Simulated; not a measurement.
# Counting the atoms in a cell of BiTe

BiTe in the cubic space group Fm3̄m; a = 6.394 Å. This is the relaxed structure, by PBEsol.

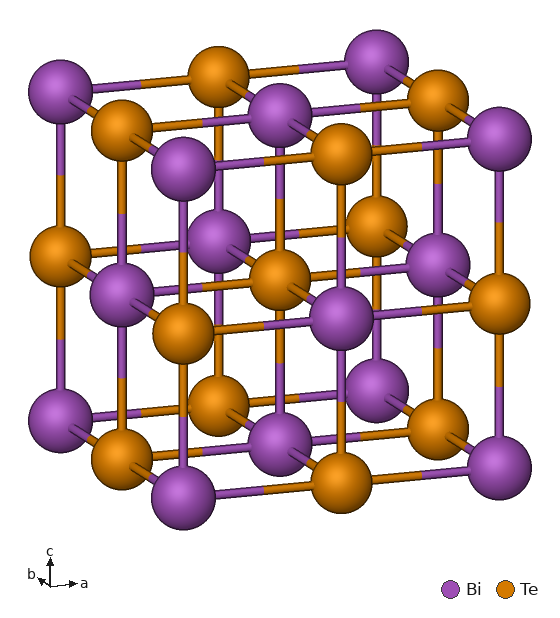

An atom on a face belongs half to this cell, one on an edge a quarter and one at a corner an eighth, since the neighbouring cells share it. That gives:

```
element        place  drawn  share of each  atoms
     Bi  at a corner      8            1/8      1
     Bi    on a face      6            1/2      3
     Te   on an edge     12            1/4      3
     Te       inside      1              1      1
```

So the cell holds 4 Bi and 4 Te, which is four formula units of BiTe.

Its volume is 261.45 Å³ and the atoms in it weigh 1346.32 u, so the density is 1346.32 × 1.6605 / 261.45 = 8.55 g/cm³.

The run (cell relaxation, PBEsol, BiTe, 2 atoms, k-mesh 12×12×12, cutoff 420 eV) took 4.8 s on 4 threads of Arm Neoverse V1, shared host.
